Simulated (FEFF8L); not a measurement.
# EXAFS of LaNiC₂ at the Ni K edge at several temperatures

LaNiC₂ (space group Amm2, No. 38), with a = 3.997 Å, b = 4.539 Å and c = 6.119 Å. The EXAFS of the Ni atoms was computed with FEFF from the structure: scattering paths within 5.5 Å, amplitude factor 1. Left: the oscillations, weighted by k². Right: the size of their Fourier transform over k from 3 to 14.5 1/Å. The nearest neighbours are four C at 1.97 to 2.02 Å, six La at 3.10 Å, two C at 3.17 Å and four Ni at 3.81 Å.

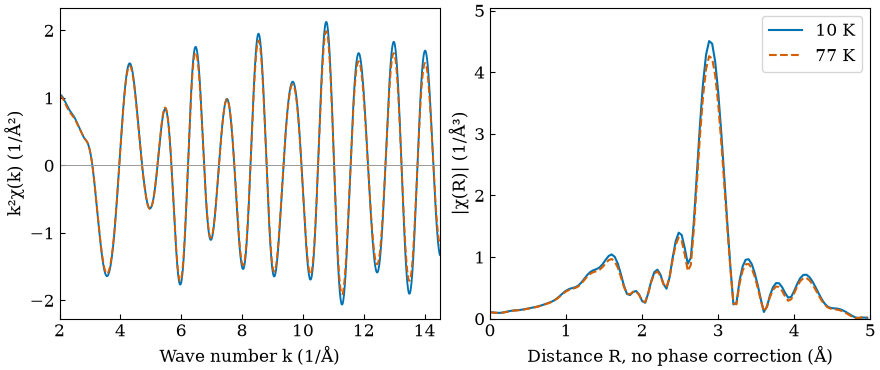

From 10 to 77 K the oscillations between 8 and 12 1/Å shrink to 94 % of their size, and the transform's peak at 2.89 Å, the highest at 10 K, to 95 %. The thermal motion of the atoms smears the distances, which damps the signal more the larger k is. Its size comes from a correlated Debye model with an assumed Debye temperature of 370 K, not from measured or computed vibrations. As all pairs share one Debye temperature, stiff bonds come out too soft and soft ones too stiff. The atoms keep the same mean places at all temperatures: expansion and changes of structure are left out. The cell is a computed one, so distances may differ a little from measured ones.

Run times and hardware (FEFF8L, LaNiC2, core hole full), all on 1 thread of Arm Neoverse V2, shared host:

| run | wall time |
| --- | --- |
| EXAFS paths | 14 s |
| EXAFS from stored paths | 0.15 s |

Each time is that of one step. Some steps read the files of earlier runs, which need not all be listed here.
